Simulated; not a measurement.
# One shape, several levels: SO (sulfur oxide)

We compute a comparison of 6 runs (UHF/STO-3G, UHF/3-21G, UPBE0/STO-3G, UB3LYP/6-31G*, UPBE0/def2-SVP, UB3LYP/6-311G**) of SO (sulfur oxide). 

The results are computed with an electronic-structure code.

13 further runs of the same task are left out: 3 that didn't finish, 10 set aside as unsound or not needed.

**What is known from experiment.**

Sulphur monoxide is a diatomic radical with a X ³Σ⁻ ground state. The ground-state values below come from millimetre-wave to terahertz rotational spectroscopy of the gas at room temperature, the radical being made in a DC discharge [1]. Their uncertainties are one standard deviation.

The rotational constant B of the ground vibrational level is 21523.55568 ± 0.00026 MHz for ³²S¹⁶O, 21102.73094 ± 0.00043 MHz for ³⁴S¹⁶O, 20677.80826 ± 0.00076 MHz for ³²S¹⁷O and 19929.27860 ± 0.00042 MHz for ³²S¹⁸O [1]. Zero-point vibration places B for the main species roughly 0.4% below the equilibrium constant, a difference far larger than the experimental error.

The electron spin-spin constant λ, equal to half the zero-field splitting parameter D, is 158254.386 ± 0.008 MHz (about 5.3 cm⁻¹) in ³²S¹⁶O and 158236.11 ± 0.04 MHz in ³²S¹⁸O [1]. For ¹⁷O in ³²S¹⁷O, the hyperfine structure gives a Fermi contact constant b_F of −39.784 ± 0.017 MHz, a dipolar constant c of 95.359 ± 0.030 MHz and a quadrupole coupling eQq of −3.737 ± 0.078 MHz [1].

Excited states of ³²S¹⁶O were measured by Fourier-transform ultraviolet absorption in a microwave discharge seeded with SO₂ [2]. The term energies of single vibrational levels, counted from the minimum of the ground-state potential, are 39491.262 ± 0.027 cm⁻¹ for A ³Π (v=2), 44954.26 ± 0.16 cm⁻¹ for B ³Σ⁻ (v=5) and 45420.583 ± 0.079 cm⁻¹ for C ³Π (v=1) [2]. They are therefore neither equilibrium term energies nor transition energies from the lowest level. The rotational constants of the same levels are 0.56824 ± 0.00010, 0.4738 ± 0.0005 and 0.56302 ± 0.00024 cm⁻¹ respectively [2].

The spin-orbit constant is 155.416 ± 0.016 cm⁻¹ in A (v=2) and −181.858 ± 0.092 cm⁻¹ in C (v=1), while λ is 3.051 ± 0.012 cm⁻¹ in B (v=8) [2]. The constants given for the B and C levels are deperturbed: the effect of interactions between levels has been removed through a model [2].

Morse potentials give equilibrium bond lengths of 1.77526 ± 0.00005 Å for the B state, valid up to v=14, and 1.65708 ± 0.00006 Å for the C state, valid up to v=4 [2]. Both lengths depend on the assumed form of the curve.

A further absorption band has been tentatively assigned to a ¹Π upper state. Under that assumption the state has an equilibrium term energy of 55397 ± 5 cm⁻¹, a harmonic wavenumber of 1321 ± 5 cm⁻¹ and an equilibrium rotational constant of 0.766 ± 0.010 cm⁻¹ [2]. These three constants stand or fall with the assignment.

Sources

[1] "Rare isotopic species of sulphur monoxide: the rotational spectrum in the THz region" (2015, arXiv:1509.06566)
[2] "Ultraviolet photoabsorption in the $B\,{}^3{\Sigma}^- - X\,{}^3{\Sigma}^-$ and $C\,{}^3{\Pi} - X\,{}^3{\Sigma}^-$ band systems of SO sulphur isotopologues" (2023, arXiv:2301.05230)

This is context; the session makes no direct comparison.

## (1) The molecule

The species is SO (2 atoms), meant as a triplet with charge 0. SMILES: `O=S`. The bond length is the measured one.

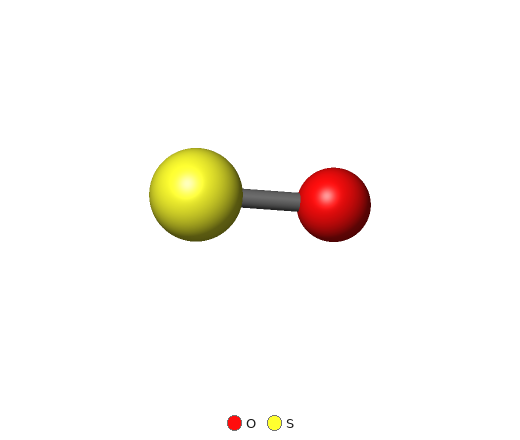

Viewed from a chosen angle; oxygen red, sulfur yellow.

## (2) Energy and gradient at UHF/STO-3G (run 1)

Contents of molecule.yaml:

```yaml
crystal:
  periodic: [false, false, false]
  atoms:
    - symbol: O
      position_ang: [0.000000, 0.000000, 0.000000]
    - symbol: S
      position_ang: [0.000000, 0.000000, 1.481087]
basis:
  gaussian:
    orbitals: STO-3G
magnetization:
  spin_polarized: true
  initial_magnetization: 2
hamiltonian:
  xc: hf
accuracy: high
output: {forces: true, orbitals: {seedname: orbitals}}
```

Started as:

```
$ dft run molecule.yaml --threads 1 --pin off --max-ram 2610MiB --events-out events.jsonl --progress --plain --runs-dir runs
```

What it wrote:

```text
Warning: RAYON_NUM_THREADS=1 ignored (pool sized by the plan → 1); use --threads N
Functional definition: HF
  name "HF"
  exchange = exact_x
  correlation = 0
224 factors; integrals over basis functions are off by at most 2.5e-8 eV
mean field evaluation 1: about -12705.7633 eV, gradient 8.5e0 eV
mean field evaluation 2: about -12705.8187 eV, gradient 8.5e0 eV
mean field evaluation 4: about -12706.4684 eV, gradient 1.2e0 eV
mean field evaluation 8: about -12706.5113 eV, gradient 2.3e-2 eV
mean field evaluation 16: about -12706.5110 eV, gradient 6.0e-7 eV
mean field -12706.56588000 eV, -466.9576832704 hartree, gradient 2.1e-8 eV, S^2 2.004171; 0 other end points of the search recorded, 0 dependent functions left out
the calculation of the forces begins
reference -12706.56588000 eV, -466.9576832704 hartree; 13, 11 occupied and 1, 3 virtual orbitals, 224 factors
Total energy: -12706.56588000 eV, -466.9576832704 hartree
Atom 0 at     0.000000     0.000000     0.000000 Å, force     0.000000     0.000000    -6.275698 eV/Å
Atom 1 at     0.000000     0.000000     1.481087 Å, force    -0.000000    -0.000000     6.275698 eV/Å
Dipole moment:     0.000000    -0.000000     0.138774 e Å
```

Run time: 0.18 s. Hardware: 1 thread of Arm Neoverse V1, shared host.

## (3) Energy and gradient at UHF/3-21G (run 2)

Contents of input.yaml:

```yaml
crystal:
  periodic: [false, false, false]
  atoms:
    - symbol: O
      position_ang: [0.000000, 0.000000, 0.000000]
    - symbol: S
      position_ang: [0.000000, 0.000000, 1.481087]
basis:
  gaussian: {orbitals: 3-21G.json}
magnetization: {spin_polarized: true, initial_magnetization: 2}
hamiltonian: {xc: hf}
accuracy: high
output: {forces: true, orbitals: {seedname: orbitals}}
```

The basis set 3-21G is read from a file made from the Basis Set Exchange's data (not shown).

Started as:

```
$ dft run input.yaml --threads 1 --pin off --max-ram 2610MiB --events-out events.jsonl --progress --plain --runs-dir runs
```

What it wrote:

```text
Warning: RAYON_NUM_THREADS=1 ignored (pool sized by the plan → 1); use --threads N
Functional definition: HF
  name "HF"
  exchange = exact_x
  correlation = 0
403 factors; integrals over basis functions are off by at most 4.7e-9 eV
mean field evaluation 1: about -12786.7196 eV, gradient 1.3e1 eV
mean field evaluation 2: about -12786.7248 eV, gradient 1.4e1 eV
mean field evaluation 4: about -12787.6522 eV, gradient 1.6e0 eV
mean field evaluation 8: about -12787.7021 eV, gradient 2.4e-1 eV
mean field evaluation 16: about -12787.7042 eV, gradient 1.3e-8 eV
mean field evaluation 32: about -12787.3965 eV, gradient 2.2e0 eV
mean field evaluation 64: about -12787.7042 eV, gradient 4.3e-8 eV
mean field -12787.70416252 eV, -469.9394601555 hartree, gradient 1.3e-8 eV, S^2 2.017678; 1 other end points of the search recorded, 0 dependent functions left out
the calculation of the forces begins
reference -12787.70416252 eV, -469.9394601555 hartree; 13, 11 occupied and 9, 11 virtual orbitals, 403 factors
Total energy: -12787.70416252 eV, -469.9394601555 hartree
Atom 0 at     0.000000     0.000000     0.000000 Å, force     0.000000    -0.000000    -6.054336 eV/Å
Atom 1 at     0.000000     0.000000     1.481087 Å, force    -0.000000     0.000000     6.054336 eV/Å
Dipole moment:    -0.000000    -0.000000     0.290241 e Å
```

It took 0.27 s on 1 thread of Arm Neoverse V1, shared host.

Run 3 isn't shown in full; the table further down has it.

## (4) Energy and gradient at UB3LYP/6-31G(d) (spherical functions) (run 4)

Contents of molecule.yaml:

```yaml
crystal:
  periodic: [false, false, false]
  atoms:
    - {symbol: O, position_ang: [0.000000, 0.000000, 0.000000]}
    - {symbol: S, position_ang: [0.000000, 0.000000, 1.481087]}
basis:
  gaussian:
    orbitals: 6-31G_st_-spherical.json
magnetization:
  spin_polarized: true
  initial_magnetization: 2
hamiltonian:
  xc: {name: B3LYP}
accuracy: high
output:
  forces: true
  orbitals: {seedname: orbitals}
```

The basis set 6-31G* is read from a file made from the Basis Set Exchange's data (not shown).

Started as:

```
$ dft run molecule.yaml --threads 1 --pin off --max-ram 2610MiB --events-out events.jsonl --progress --plain --runs-dir runs
```

What it wrote:

```text
Warning: RAYON_NUM_THREADS=1 ignored (pool sized by the plan → 1); use --threads N
Functional definition: B3LYP
  name "B3LYP"
  parameter a0 = 0.2
  parameter ax = 0.72
  parameter ac = 0.81
  exchange = (1 - a0 - ax)*slater_x + ax*b88_x + a0*exact_x
  correlation = (1 - ac)*vwn_rpa_c + ac*lyp_c
549 factors; integrals over basis functions are off by at most 3.6e-9 eV
mean field evaluation 1: about -12876.5660 eV, gradient 3.2e1 eV
mean field evaluation 2: about -12856.8652 eV, gradient 7.3e1 eV
mean field evaluation 4: about -12880.3210 eV, gradient 1.9e0 eV
mean field evaluation 8: about -12880.4247 eV, gradient 2.8e-1 eV
mean field evaluation 16: about -12880.4251 eV, gradient 1.2e-5 eV
mean field -12880.42505300 eV, -473.3468900321 hartree, gradient 1.4e-8 eV, S^2 2.006152; 0 other end points of the search recorded, 0 dependent functions left out
the calculation of the forces begins
reference -12880.42507658 eV, -473.3468908987 hartree; 13, 11 occupied and 19, 21 virtual orbitals, 549 factors
Total energy: -12880.42507658 eV, -473.3468908987 hartree
Atom 0 at     0.000000     0.000000     0.000000 Å, force     0.000000     0.000000    -2.010942 eV/Å
Atom 1 at     0.000000     0.000000     1.481087 Å, force    -0.000000    -0.000000     2.010942 eV/Å
Dipole moment:    -0.000000    -0.000000     0.311231 e Å
```

It took 2.2 s on 1 thread of Arm Neoverse V1, shared host.

Run 5 isn't shown in full; the table further down has it.

## (5) Energy and forces at UB3LYP/6-311G(d,p) (run 6)

Contents of in.yaml:

```yaml
crystal:
  periodic: [false, false, false]
  atoms:
    - symbol: O
      position_ang: [0.000000, 0.000000, 0.000000]
    - symbol: S
      position_ang: [0.000000, 0.000000, 1.481087]
basis:
  gaussian: {orbitals: 6-311G_st__st_-spherical.json}
accuracy: high
magnetization: {spin_polarized: true, initial_magnetization: 2}
hamiltonian: {xc: {name: B3LYP}}
output: {forces: true, orbitals: {seedname: orbitals}}
```

The basis set 6-311G** is read from a file made from the Basis Set Exchange's data (not shown).

Started as:

```
$ dft run in.yaml --threads 1 --pin off --max-ram 2610MiB --events-out events.jsonl --progress --plain --runs-dir runs
```

What it wrote:

```text
Warning: RAYON_NUM_THREADS=1 ignored (pool sized by the plan → 1); use --threads N
Functional definition: B3LYP
  name "B3LYP"
  parameter a0 = 0.2
  parameter ax = 0.72
  parameter ac = 0.81
  exchange = (1 - a0 - ax)*slater_x + ax*b88_x + a0*exact_x
  correlation = (1 - ac)*vwn_rpa_c + ac*lyp_c
681 factors; integrals over basis functions are off by at most 4.0e-9 eV
mean field evaluation 1: about -12877.7072 eV, gradient 3.4e1 eV
mean field evaluation 2: about -12856.5219 eV, gradient 7.8e1 eV
mean field evaluation 4: about -12881.7299 eV, gradient 2.1e0 eV
mean field evaluation 8: about -12881.8272 eV, gradient 3.3e-1 eV
mean field evaluation 16: about -12881.8276 eV, gradient 1.4e-5 eV
mean field -12881.82763543 eV, -473.3984339857 hartree, gradient 3.5e-8 eV, S^2 2.006637; 0 other end points of the search recorded, 0 dependent functions left out
the calculation of the forces begins
reference -12881.82766092 eV, -473.3984349226 hartree; 13, 11 occupied and 31, 33 virtual orbitals, 681 factors
Total energy: -12881.82766092 eV, -473.3984349226 hartree
Atom 0 at     0.000000     0.000000     0.000000 Å, force    -0.000000    -0.000000    -1.665059 eV/Å
Atom 1 at     0.000000     0.000000     1.481087 Å, force     0.000000     0.000000     1.665059 eV/Å
Dipole moment:     0.000000    -0.000000     0.348280 e Å
```

It took 2.5 s on 1 thread of Arm Neoverse V1, shared host.

## (6) Overview of the runs

| run | level | energy (Eh) | dipole moment (D) | HOMO energy (eV) | LUMO energy (eV) | wall time |
| --- | --- | --- | --- | --- | --- | --- |
| 1 | UHF/STO-3G | -466.957683 | 0.67 | -7.42 | 6.22 | 0.18 s |
| 2 | UHF/3-21G | -469.939460 | 1.39 | -11.36 | 1.61 | 0.27 s |
| 3 | UPBE0/STO-3G | -467.691325 | 0.70 | -3.28 | 1.69 | 1 s |
| 4 | UB3LYP/6-31G* (spherical functions) | -473.346891 | 1.49 | -7.02 | -3.27 | 2.2 s |
| 5 | UPBE0/def2-SVP | -472.950234 | 1.64 | -7.39 | -2.95 | 1.9 s |
| 6 | UB3LYP/6-311G** | -473.398435 | 1.67 | -7.16 | -3.43 | 2.5 s |

## (7) Results

| quantity | value |
| --- | --- |
| run 6: total energy | -473.39843 Eh |
| run 6: dipole moment | 1.67 D |
| run 6: HOMO energy (highest over α and β) | -7.16 eV |
| run 6: LUMO energy (lowest over α and β) | -3.43 eV |
| run 6: ⟨S²⟩ | 2.007 |
| run 6: largest force on an atom | 1.665 eV/Å |

The dipole moment (its size) runs from 0.67 D (UHF/STO-3G) to 1.67 D (UB3LYP/6-311G**). The two ends differ in method and basis. Totals of different functionals can't be ranked against each other. In runs 1, 3 the basis is minimal, so the values are rough. All runs together took 8.1 s, the longest 2.5 s.
